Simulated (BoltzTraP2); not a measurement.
# LaN: Seebeck coefficient across the gap

LaN in the tetragonal space group P4/nmm, with a = 4.359 Å and c = 3.550 Å. Bands from Quantum ESPRESSO with LDA, interpolated and summed by BoltzTraP2 with a constant relaxation time.

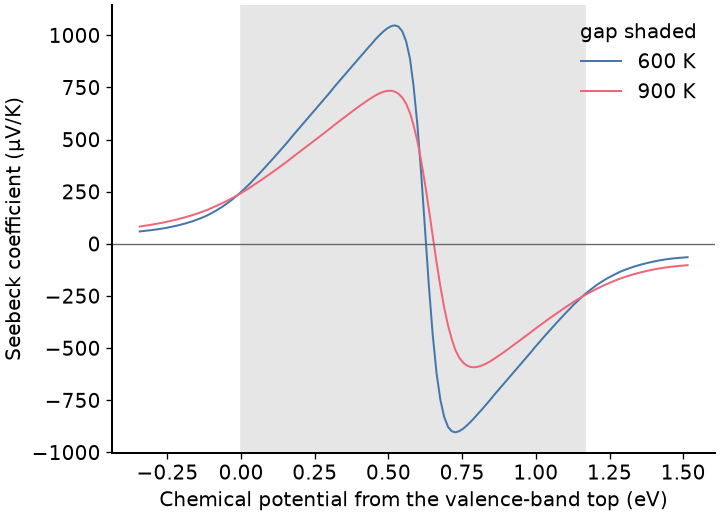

At 600 K S reaches 1048 µV/K on the hole side of the gap and −904 µV/K on the electron side. It passes through zero at 0.63 eV, where the parts of holes and electrons cancel, close to the middle of the gap. The rule of Goldsmid and Sharp, E_g ≈ 2e|S|T at the largest |S|, gives 1.26 eV; the gap of these bands is 1.17 eV. LDA tends to make gaps too small, and the peaks with them. LaN normally takes another structure (Fm3̄m).

Values given without a source come from calculations.

Measured cost of this study's runs, whether or not they are used above (LDA, LaN, 4 atoms), on shared hosts:

| program | run | k-mesh | cutoff | dense mesh | hardware | wall time |
| --- | --- | --- | --- | --- | --- | --- |
| Quantum ESPRESSO's pw.x | SCF | 6×6×6 | 45 Ry | – | 4 MPI ranks of Arm Neoverse V2 | 21 s |
| Quantum ESPRESSO's pw.x | states at fixed density | 14×14×16 | 45 Ry | 14×14×16 | 4 MPI ranks of Arm Neoverse V2 | 1.7 min |
| BoltzTraP2 | BoltzTraP2 interpolation and integration | – | – | 14×14×16 | 4 threads of Arm Neoverse V2 | 4.6 s |

Each time is that of one step. Some steps read the files of earlier runs, which need not all be listed here.

[This study's Quantum ESPRESSO runs used version 7.5.]
